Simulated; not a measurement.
# GdPd₂Ge₂: which moments are parallel?

GdPd₂Ge₂ (space group I4/mmm, No. 139). Collinear spins, LDA+U. Red arrows stand for moments up, blue ones for moments down; the arrows' direction in space is only a way to draw them. Other atoms are drawn small. Thin lines mark a cell that repeats in the calculation.

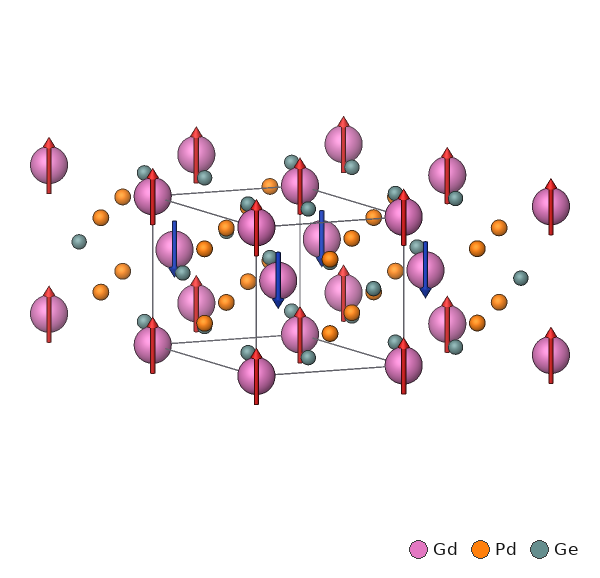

The Gd atoms carry 7.11 μB each, as the program attributes them to the atoms. Counted once each, as many moments point up as down, so the order is antiferromagnetic; the picture shows some atoms more than once. Seen from any one Gd atom, all four Gd at 4.25 Å are antiparallel; of the 8 Gd at 5.90 Å, 4 are parallel and 4 antiparallel; all four Gd at 6.02 Å are parallel. Whether this order is the lowest in energy takes runs of other orders to tell.

Run time: 2.2 min on 4 threads of Arm Neoverse V2, shared host (SCF, LDA+U, spin-polarised, GdGe2Pd2, 10 atoms, k-mesh 14×14×7, cutoff 420 eV).
